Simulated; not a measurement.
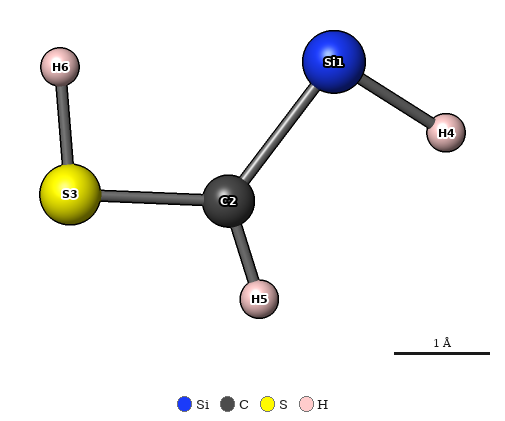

Figure 1. The structure (ball-and-stick view, seen at a tilt; atoms are numbered from 1 in the order of the input). Bond lengths as drawn: C–H 1.09 Å, C–S 1.69 Å, C–Si 1.84 Å, H–S 1.35 Å and H–Si 1.52 Å.

Single-point calculation, with input and output: CH$_{3}$SSi

System: CH$_{3}$SSi, multiplicity 2.
Method: UKS wB97M-V/def2-TZVPP.

The geometry comes from this level: PBE0-D4/def2-TZVP.

Output:
```
Functional definition: wB97M-V
  name "wB97M-V"
  cite "Mardirossian & Head-Gordon, J. Chem. Phys. 144, 214110 (2016) doi:10.1063/1.4952647"
  cite "Becke, J. Chem. Phys. 107, 8554 (1997) doi:10.1063/1.475007"
  cite "Vydrov & Van Voorhis, J. Chem. Phys. 133, 244103 (2010) doi:10.1063/1.3521275"
  # Of w^i u^j: cxij and so on, Table III.
  parameter omega = 0.3/bohr
  parameter cx = 0.15
  parameter cx01 = 1.007
  parameter cx10 = 0.259
  parameter css00 = 0.443
  parameter css04 = -1.437
  parameter css10 = -4.535
  parameter css20 = -3.390
  parameter css43 = 4.278
  parameter cos00 = 1.000
  parameter cos10 = 1.358
  parameter cos20 = 2.924
  parameter cos21 = -8.812
  parameter cos60 = -1.390
  parameter cos61 = 9.142
  parameter b = 6.0
  parameter c = 0.01
  gx(w, u) = 1 - cx + cx01*u + cx10*w
  gss(w, u) = css00 + css04*u^4 + css10*w + css20*w^2 + css43*w^4*u^3
  gos(w, u) = cos00 + cos10*w + (cos20 + cos21*u)*w^2 + (cos60 + cos61*u)*w^6
  exchange = spin_sum(e_x_unif_sr(omega)*gx(b97_w, b97_u_x)) + cx*exact_x_sr(omega) + exact_x_lr(omega)
  correlation = spin_sum(e_c_pw_mod_same_spin*gss(b97_w, b97_u_same))
      + integral(e_c_pw_mod_opposite_spin*gos(b97_w_opposite, b97_u_opposite)) + vv10(b, c)
939 factors; their error is unknown
199 factors; integrals over basis functions are off by at most 1.3e-5 eV
mean field evaluation 1: about -19792.8097 eV, gradient 2.3e1 eV
mean field evaluation 2: about -19792.7888 eV, gradient 2.3e1 eV
mean field evaluation 4: about -19795.3852 eV, gradient 6.9e-1 eV
mean field evaluation 8: about -19795.4035 eV, gradient 8.0e-2 eV
mean field evaluation 16: about -19795.4090 eV, gradient 2.4e-3 eV
mean field -19795.40899760 eV, -727.4678628515 hartree, gradient 6.3e-5 eV, S^2 0.756841; 2 other end points of the search recorded, 0 dependent functions left out
reference -19795.40903887 eV, -727.4678643681 hartree; 20, 19 occupied and 137, 138 virtual orbitals, 939 factors
Total energy: -19795.40903887 eV, -727.4678643681 hartree
```

This output came from the following input.

Input:
```yaml
crystal:
  periodic: [false, false, false]
  atoms:
    - {symbol: Si, position_ang: [-0.982044, 0.905989, -0.631364]}
    - {symbol: C, position_ang: [0.194630, -0.390217, -0.068730]}
    - {symbol: S, position_ang: [1.326938, -0.173076, 1.171819]}
    - {symbol: H, position_ang: [-1.818876, -0.051474, -1.473096]}
    - {symbol: H, position_ang: [0.313578, -1.370746, -0.527234]}
    - {symbol: H, position_ang: [0.965775, 1.079526, 1.528605]}
basis:
  gaussian: {orbitals: def2-TZVPP}
magnetization: {spin_polarized: true, initial_magnetization: 1}
hamiltonian: {xc: {name: wB97M-V}}
```

Run as:
```bash
dft run in.yaml --threads 2 --pin off --events-out ev --progress --plain --max-ram 4352MiB
```

Summary:

```json
{"quantity": "outcome", "value": "converged"}
{"quantity": "total energy", "value": "−19795.4090 eV"}
{"quantity": "⟨S²⟩", "value": "0.757"}
{"quantity": "SCF solution under orbital rotations", "value": "stable"}
{"quantity": "hardware", "value": "2 threads of Intel Xeon, 15 GiB of memory available, shared host"}
{"quantity": "wall time", "value": "8 s (CPU time 15 s)"}
{"quantity": "peak memory", "value": "0.56 GiB"}
```
